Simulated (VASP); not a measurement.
# Band structure of RhGe

RhGe in the cubic space group P2₁3, a = 4.908 Å. The plot shows bands taken from an r²SCAN calculation by VASP (6 × 6 × 6 k-points). Dots are the computed points. Zero is the Fermi level.

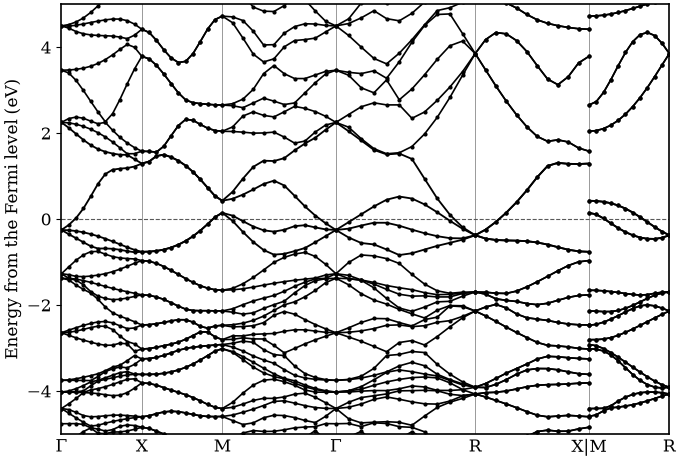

There is no gap: four bands pass through the Fermi level on the path. The lowest of them runs from −0.84 eV between Γ and R (about 45 % of the way from Γ) to 0.15 eV at M. Another, higher up, runs from −0.76 eV at X to 0.15 eV at M. Spin–orbit coupling isn't included.

Cost of the run (VASP, SCF and bands, r2SCAN, GeRh, 8 atoms, k-mesh 6×6×6, cutoff 410 eV): 1.9 min of wall time on 8 MPI ranks of Intel Xeon Platinum 8259CL at 2.50GHz (Skylake/Cascade Lake), shared host.
